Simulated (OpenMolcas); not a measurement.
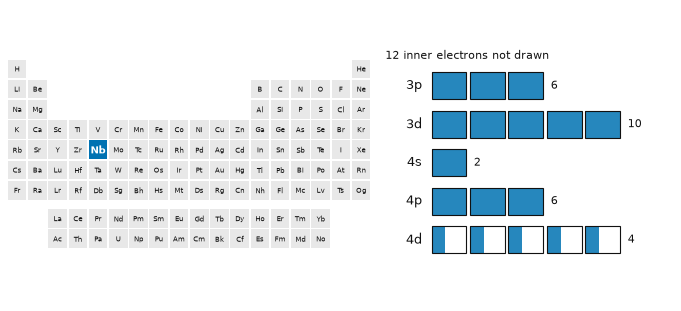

Fig. 1: Left, the place of niobium in the periodic table; right, the outer shells of the leading configuration of the lowest level: a box for each of the 2l + 1 orbitals, shaded by the share of the shell that is filled, with the electron count at the right.

## Multiconfigurational calculation: Nb⁺ (part 1 of 2)

- system: Nb⁺.
- method: state-averaged CASSCF, active space 4 electrons in the shells 4d 5s, basis ANO-R0, X2C scalar Hamiltonian, spin-orbit coupling by RASSI with atomic mean-field integrals (OpenMolcas)

## The input
```
&GATEWAY
Coord
1

Nb 0.0 0.0 0.0
Basis=ANO-R0
Group=XYZ
NoMove
AngMom=0.0 0.0 0.0
AMFI
&SEWARD
&RASSCF
FileOrb=start.orb
Symmetry=1
Spin=5
nActEl=4 0 0
Inactive=9 9
Ras2=6 0
CIRoot=15 15 1
SDav=15
CIMx=300
Iter=120 100
PrWF=0.3
OrbListing=Nothing
MaxOrb=0
Atom
>>> COPY $Project.JobIph JOB001
&RASSCF
FileOrb=start.orb
Symmetry=1
Spin=3
nActEl=4 0 0
Inactive=9 9
Ras2=6 0
CIRoot=42 42 1
SDav=105
CIMx=300
Iter=120 100
PrWF=0.3
OrbListing=Nothing
MaxOrb=0
Atom
>>> COPY $Project.JobIph JOB002
&RASSCF
FileOrb=start.orb
Symmetry=1
Spin=1
nActEl=4 0 0
Inactive=9 9
Ras2=6 0
CIRoot=27 27 1
SDav=105
CIMx=300
Iter=120 100
PrWF=0.3
OrbListing=Nothing
MaxOrb=0
Atom
>>> COPY $Project.JobIph JOB003
&RASSI
NrOfJobIphs=3 15 42 27
1 2 3 4 5 6 7 8 9 10 11 12 13 14 15
1 2 3 4 5 6 7 8 9 10 11 12 13 14 15 16 17 18 19 20 21 22 23 24 25 26 27
28 29 30 31 32 33 34 35 36 37 38 39 40 41 42
1 2 3 4 5 6 7 8 9 10 11 12 13 14 15 16 17 18 19 20 21 22 23 24 25 26 27
IphNames
JOB001
JOB002
JOB003
EJob
SpinOrbit
DIPRint=1.0
SOCoupling=1000.0
Subsets=2
MEES
Property=10
'ANGMOM' 1 'ANGMOM' 2 'ANGMOM' 3 'MLTPL  1' 1 'MLTPL  1' 2 'MLTPL  1' 3
'AMFI' 1 'AMFI' 2 'AMFI' 3 'MLTPL  2' 6
SOProperty=3
'ANGMOM' 1 'ANGMOM' 2 'ANGMOM' 3
```

The file start.orb holds starting orbitals from an earlier step. A driver script formed the levels outside the program, from RASSI's spin-orbit matrix and the active-space energies, averaged over the components of each term or state.

Hardware: 1 thread of Intel Xeon (Granite Rapids), 360 GiB of memory available, shared host.

Command:
```bash
OMP_NUM_THREADS=1 MOLCAS_MEM=2252 MOLCAS_PROJECT=a pymolcas a.inp > a.log  # once for each step of the input, in one work folder
```

## Log (extracts)
```
--- SEWARD ---
Basis set label: NB.ANO-R...5S3P2D.

      Electronic valence basis set:
      ------------------
      Associated Effective Charge  41.000000 au
      Associated Actual Charge     41.000000 au
      Nuclear Model: Finite nucleus - Gaussian distribution
        Gaussian exponent, Xi/bohr**(-2):  2.21204E+08

      Shell  nPrim  nBasis  Cartesian Spherical Contaminant
         s      23       5        X
         p      15       3        X
         d      12       2                 X
                  Relativistic X2C integrals
                  Atomic mean-field integrals
--- RASSCF ---
Wave function specifications:
      -----------------------------

      Number of closed shell electrons          36
      Number of electrons in active shells       4
      Max number of holes in RAS1 space          0
      Max nr of electrons in RAS3 space          0
      Number of inactive orbitals               18
      Number of active orbitals                  6
      Number of secondary orbitals               0
      Spin quantum number                      2.0
      State symmetry                             1
Orbital specifications:
      -----------------------

      Symmetry species                           1   2
                                                ag  au
      Frozen orbitals                            0   0
      Inactive orbitals                          9   9
      Active orbitals                            6   0
      RAS1 orbitals                              0   0
      RAS2 orbitals                              6   0
      RAS3 orbitals                              0   0
      Secondary orbitals                         0   0
      Deleted orbitals                           0   0
      Number of basis functions                 15   9
      Number of CSFs                            15
      Number of root(s) required                15
      Iter CI   SX   CI       RASSCF       Energy    max ROT     max BLB   max BLB  Level Ln srch  Step   QN
          iter iter root      energy       change     param      element    value   shift minimum  type update
 Nr of preliminary CI iterations:   1
      Total energies have been shifted. Add                -3000.00 au
        1   1    2    0  -817.02346998    0.00E+00  -3.21E-07    9  15 1  1.17E-06   0.00   0.00    SX    NO
        2   1    2    0  -817.02346998   -5.46E-12  -3.13E-08    9  15 1  1.14E-07   0.00   0.00    SX    NO
        3   1    1    0  -817.02346998   -2.73E-12   0.00E+00    9  15 1  1.12E-08   0.00   0.00    SX    NO
        4   1    1    0  -817.02346998    4.55E-12   0.00E+00    9  15 1  1.12E-08   0.00   0.00    SX    NO
      Convergence after  4 iterations
        5   1    1    0  -817.02346998    0.00E+00   0.00E+00    9  15 1  1.12E-08   0.00   0.00    SX    NO
      Natural orbitals and occupation numbers for root  1
      sym 1:   1.000000   1.000000   1.000000  -0.000000   1.000000   0.000000
      Natural orbitals and occupation numbers for root  2
      sym 1:   1.000000  -0.000000   1.000000   1.000000   1.000000   0.000000
      Natural orbitals and occupation numbers for root  3
      sym 1:   1.000000  -0.000000   1.000000   1.000000   1.000000   0.000000
::    RASSCF root number  1 Total energy:  -3817.04745456
::    RASSCF root number  2 Total energy:  -3817.04745456
::    RASSCF root number  3 Total energy:  -3817.04745456
::    RASSCF root number  4 Total energy:  -3817.04745456
::    RASSCF root number  5 Total energy:  -3817.04745456
::    RASSCF root number  6 Total energy:  -3817.02482074
::    RASSCF root number  7 Total energy:  -3817.02482074
::    RASSCF root number  8 Total energy:  -3817.02482074
::    RASSCF root number  9 Total energy:  -3817.02482074
::    RASSCF root number 10 Total energy:  -3817.02482074
::    RASSCF root number 11 Total energy:  -3817.02482074
::    RASSCF root number 12 Total energy:  -3817.02482074
::    RASSCF root number 13 Total energy:  -3816.98034393
::    RASSCF root number 14 Total energy:  -3816.98034393
::    RASSCF root number 15 Total energy:  -3816.98034393
--- RASSCF ---
Wave function specifications:
      -----------------------------

      Number of closed shell electrons          36
      Number of electrons in active shells       4
      Max number of holes in RAS1 space          0
      Max nr of electrons in RAS3 space          0
      Number of inactive orbitals               18
      Number of active orbitals                  6
      Number of secondary orbitals               0
      Spin quantum number                      1.0
      State symmetry                             1
Orbital specifications:
      -----------------------

      Symmetry species                           1   2
                                                ag  au
      Frozen orbitals                            0   0
      Inactive orbitals                          9   9
      Active orbitals                            6   0
      RAS1 orbitals                              0   0
      RAS2 orbitals                              6   0
      RAS3 orbitals                              0   0
      Secondary orbitals                         0   0
      Deleted orbitals                           0   0
      Number of basis functions                 15   9
      Number of CSFs                           105
      Number of root(s) required                42
      Iter CI   SX   CI       RASSCF       Energy    max ROT     max BLB   max BLB  Level Ln srch  Step   QN
          iter iter root      energy       change     param      element    value   shift minimum  type update
 Nr of preliminary CI iterations:   1
      Total energies have been shifted. Add                -3000.00 au
        1   1    3    0  -816.98458275    0.00E+00   2.03E-03    9  15 1 -9.19E-03*  0.00   0.00    SX    NO
        2   1    3    0  -816.98461371   -3.10E-05*  2.10E-04    9  15 1 -9.50E-04*  0.00   0.00    SX    NO
        3   1    2    0  -816.98461393   -2.22E-07*  2.25E-05    9  15 1 -1.02E-04*  0.00   0.00    SX    NO
        4   1    2    0  -816.98461393   -2.55E-09   2.43E-06    9  15 1 -1.10E-05   0.00   0.00    SX    NO
      Convergence after  4 iterations
        5   1    2    0  -816.98461393   -3.27E-11   2.43E-06    9  15 1 -1.19E-06   0.00   0.00    SX    NO
      Natural orbitals and occupation numbers for root  1
      sym 1:   0.913855   0.777260   0.777260   0.680607   0.680607   0.170410
      Natural orbitals and occupation numbers for root  2
      sym 1:   0.913855   0.680607   0.680607   0.777260   0.777260   0.170410
      Natural orbitals and occupation numbers for root  3
      sym 1:   0.680607   0.777260   0.680607   0.913855   0.777260   0.170410
::    RASSCF root number  1 Total energy:  -3817.00313616
::    RASSCF root number  2 Total energy:  -3817.00313616
::    RASSCF root number  3 Total energy:  -3817.00313616
::    RASSCF root number  4 Total energy:  -3816.99780006
::    RASSCF root number  5 Total energy:  -3816.99780006
::    RASSCF root number  6 Total energy:  -3816.99780006
::    RASSCF root number  7 Total energy:  -3816.99780006
::    RASSCF root number  8 Total energy:  -3816.99780006
::    RASSCF root number  9 Total energy:  -3816.99780006
::    RASSCF root number 10 Total energy:  -3816.99780006
::    RASSCF root number 11 Total energy:  -3816.99165869
::    RASSCF root number 12 Total energy:  -3816.99165869
::    RASSCF root number 13 Total energy:  -3816.99165869
::    RASSCF root number 14 Total energy:  -3816.99165869
::    RASSCF root number 15 Total energy:  -3816.99165869
::    RASSCF root number 16 Total energy:  -3816.99165869
::    RASSCF root number 17 Total energy:  -3816.99165869
::    RASSCF root number 18 Total energy:  -3816.99165869
::    RASSCF root number 19 Total energy:  -3816.99165869
::    RASSCF root number 20 Total energy:  -3816.99165869
::    RASSCF root number 21 Total energy:  -3816.99165869
::    RASSCF root number 22 Total energy:  -3816.98513519
::    RASSCF root number 23 Total energy:  -3816.98513519
::    RASSCF root number 24 Total energy:  -3816.98513519
::    RASSCF root number 25 Total energy:  -3816.98513519
::    RASSCF root number 26 Total energy:  -3816.98513519
::    RASSCF root number 27 Total energy:  -3816.98513519
::    RASSCF root number 28 Total energy:  -3816.98513519
::    RASSCF root number 29 Total energy:  -3816.98513519
::    RASSCF root number 30 Total energy:  -3816.98513519
--- RASSCF ---
Wave function specifications:
      -----------------------------

      Number of closed shell electrons          36
      Number of electrons in active shells       4
      Max number of holes in RAS1 space          0
      Max nr of electrons in RAS3 space          0
      Number of inactive orbitals               18
      Number of active orbitals                  6
      Number of secondary orbitals               0
      Spin quantum number                      0.0
      State symmetry                             1
Orbital specifications:
      -----------------------

      Symmetry species                           1   2
                                                ag  au
      Frozen orbitals                            0   0
      Inactive orbitals                          9   9
      Active orbitals                            6   0
      RAS1 orbitals                              0   0
      RAS2 orbitals                              6   0
      RAS3 orbitals                              0   0
      Secondary orbitals                         0   0
      Deleted orbitals                           0   0
      Number of basis functions                 15   9
      Number of CSFs                           105
      Number of root(s) required                27
      Iter CI   SX   CI       RASSCF       Energy    max ROT     max BLB   max BLB  Level Ln srch  Step   QN
          iter iter root      energy       change     param      element    value   shift minimum  type update
 Nr of preliminary CI iterations:   1
      Total energies have been shifted. Add                -3000.00 au
        1   1    3    0  -816.96209855    0.00E+00   4.92E-04    9  15 1 -2.41E-03*  0.00   0.00    SX    NO
        2   1    2    0  -816.96210294   -4.38E-06* -5.02E-05    9  15 1 -2.46E-04*  0.00   0.00    SX    NO
        3   1    2    0  -816.96210295   -1.47E-08*  5.51E-06    9  15 1 -2.70E-05   0.00   0.00    SX    NO
        4   1    2    0  -816.96210295   -1.63E-10   6.11E-07    9  15 1 -3.00E-06   0.00   0.00    SX    NO
      Convergence after  4 iterations
        5   1    2    0  -816.96210295   -2.73E-12   6.11E-07    9  15 1 -3.34E-07   0.00   0.00    SX    NO
      Natural orbitals and occupation numbers for root  1
      sym 1:   0.293051   0.718792   1.089279   0.785942   0.657946   0.454990
      Natural orbitals and occupation numbers for root  2
      sym 1:   0.806870   0.644018   0.712686   1.082279   0.469989   0.284158
      Natural orbitals and occupation numbers for root  3
      sym 1:   0.481020   0.707689   0.821363   0.635275   1.076529   0.278124
::    RASSCF root number  1 Total energy:  -3816.96793626
::    RASSCF root number  2 Total energy:  -3816.96793626
::    RASSCF root number  3 Total energy:  -3816.96793626
::    RASSCF root number  4 Total energy:  -3816.96793626
::    RASSCF root number  5 Total energy:  -3816.96793626
::    RASSCF root number  6 Total energy:  -3816.96138043
::    RASSCF root number  7 Total energy:  -3816.96138043
::    RASSCF root number  8 Total energy:  -3816.96138043
::    RASSCF root number  9 Total energy:  -3816.96138043
::    RASSCF root number 10 Total energy:  -3816.96138043
::    RASSCF root number 11 Total energy:  -3816.96138043
::    RASSCF root number 12 Total energy:  -3816.96138043
::    RASSCF root number 13 Total energy:  -3816.96138043
::    RASSCF root number 14 Total energy:  -3816.96138043
::    RASSCF root number 15 Total energy:  -3816.96035959
::    RASSCF root number 16 Total energy:  -3816.96035959
::    RASSCF root number 17 Total energy:  -3816.96035959
::    RASSCF root number 18 Total energy:  -3816.96035959
::    RASSCF root number 19 Total energy:  -3816.96035959
::    RASSCF root number 20 Total energy:  -3816.96035959
::    RASSCF root number 21 Total energy:  -3816.96035959
::    RASSCF root number 22 Total energy:  -3816.96035959
::    RASSCF root number 23 Total energy:  -3816.96035959
::    RASSCF root number 24 Total energy:  -3816.96035959
::    RASSCF root number 25 Total energy:  -3816.96035959
::    RASSCF root number 26 Total energy:  -3816.96035959
::    RASSCF root number 27 Total energy:  -3816.96035959
```

(Continued in part 2.) Outcome of the run: converged.

Cost: the OpenMolcas run behind this took 36 s (wall time) on one thread of Intel Xeon 6975P-C (Granite Rapids). The machine was shared with other jobs, which can slow a run.
